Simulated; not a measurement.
# Si: what the fields show

Input

```
crystal:
  lattice:
    - [0.0, 2.72185119, 2.72185119]
    - [2.72185119, 0.0, 2.72185119]
    - [2.72185119, 2.72185119, 0.0]
  atoms:
    - { symbol: Si, position: [0.75, 0.75, 0.75] }
    - { symbol: Si, position: [0.5, 0.5, 0.5] }
basis:
  ecutwfc: 420
kpoints:
  mp_grid: { grid: [8, 8, 8] }
hamiltonian:
  xc: lda
scf:
  occupations: { method: gaussian, width: 0.02 }
output:
  forces: true
  stress: true
  eigenvalues: true
  write_density: true
  write_potential: true
  elf: true
  volumetric_format: npy
relax:
  adjacent_minimum: "off"
  f_tol: 0.005
  max_steps: 80
  cell: { stress_tol: 0.05 }
```

Launched as:

```sh
dft run input.yaml --threads 4 --pin off --max-ram 8192MiB --backend cpu --events-out ev --progress --plain --runs-dir out
```

Below, planes, directions and counts refer to the conventional cell (a = 5.40 Å, b = 5.40 Å, c = 5.40 Å, α = 90.00°, β = 90.00°, γ = 90.00°).

The fields are those of the relaxed geometry.

Space group Fd-3m; a structure from a database of computed crystals, not necessarily the ambient phase.

Computed with DFT LDA, scalar-relativistic, plane waves, PAW.

The density is the valence pseudo-density of a PAW calculation; it isn't the true density close to the nuclei.

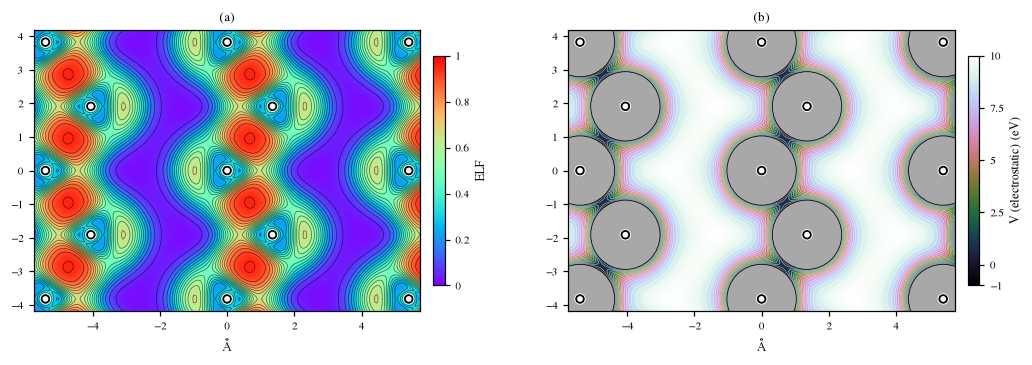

Figure 1. (a) ELF; (b) electrostatic potential energy of an electron on the (101) plane of the conventional cell. Circles mark the nuclei in the plane (Si). Grey discs cover the atomic cores in the potential map.

Question: Interpret the plot.

Answer: The section cuts through Si sites.
Si–Si (2.34 Å): the ELF peaks at about 0.95 between the atoms, as expected for a covalent bond.
Outside the cores the potential energy rises away from the atoms and is highest about 2.3 Å from the nearest atoms; its zero is arbitrary.

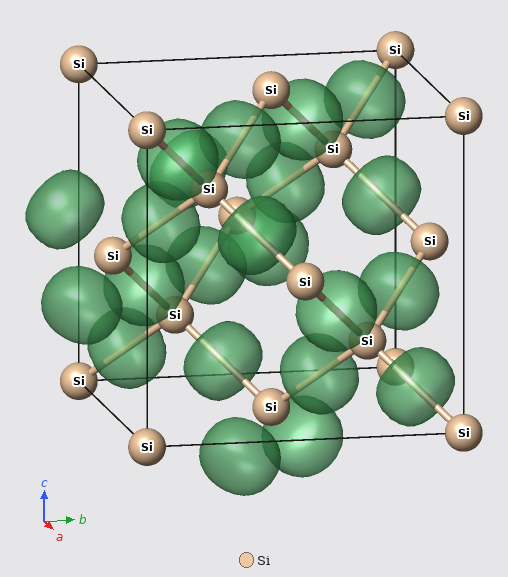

Figure 2. Isosurface of the ELF at 0.8 (green), seen slightly off an axis. Core shells and regions of very low density are left out. Sticks mark near contacts.

Question: Identify the bonds, lone pairs and shells in this picture.

Answer: The ELF exceeds this value in 16 regions between bonded Si–Si atoms (shared pairs), counted in one cell of 8 atoms. Regions shared between cells count once.

Question: Metal or insulator at this level of theory?

Answer: It is gapped, with a Kohn–Sham gap of 0.49 eV on the k-point mesh, an upper bound to the gap of this method.

Cost: the LDA cell relaxation behind this (2 atoms in its input) needed 5.2 s (wall time) on 4 threads of Intel Xeon at 2.1 GHz (Emerald Rapids), with a peak memory of 0.31 GiB. The host was shared, and the program was a development build.
